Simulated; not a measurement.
# Structure of CdTe

CdTe in the hexagonal space group P6₃mc, with a = 4.524 Å and c = 7.427 Å. This is the relaxed structure, by LDA.

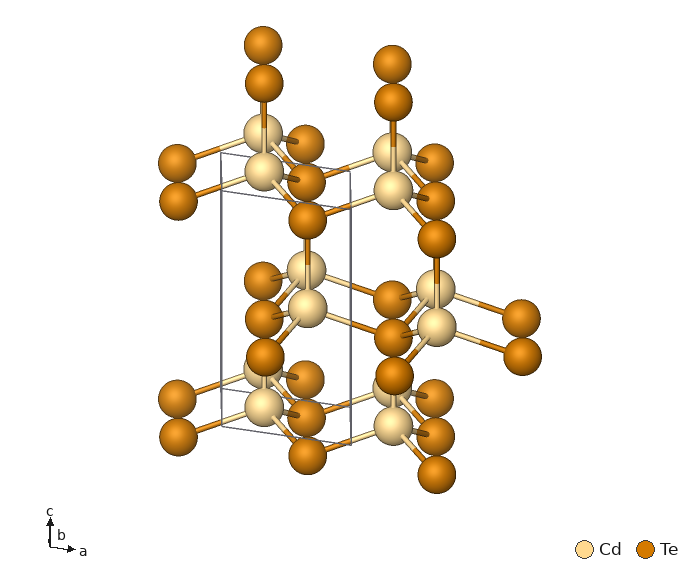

The frame is the conventional cell. Atoms beyond the cell are drawn where they complete the neighbours of those inside.

Each Cd has four Te neighbours, 2.77–2.78 Å away, at the corners of a regular tetrahedron. The CdTe₄ tetrahedra share corners with one another. Each Te is bound to four Cd. Taken together, the bonds run through the whole crystal in three dimensions.

The conventional cell holds 2 formula units in 131.6 Å³, which makes a density of 6.06 g/cm³.

Run time: 78 s on 2 threads of Arm Neoverse N1, shared host (cell relaxation, LDA, CdTe, 4 atoms, k-mesh 9×9×6, cutoff 420 eV).
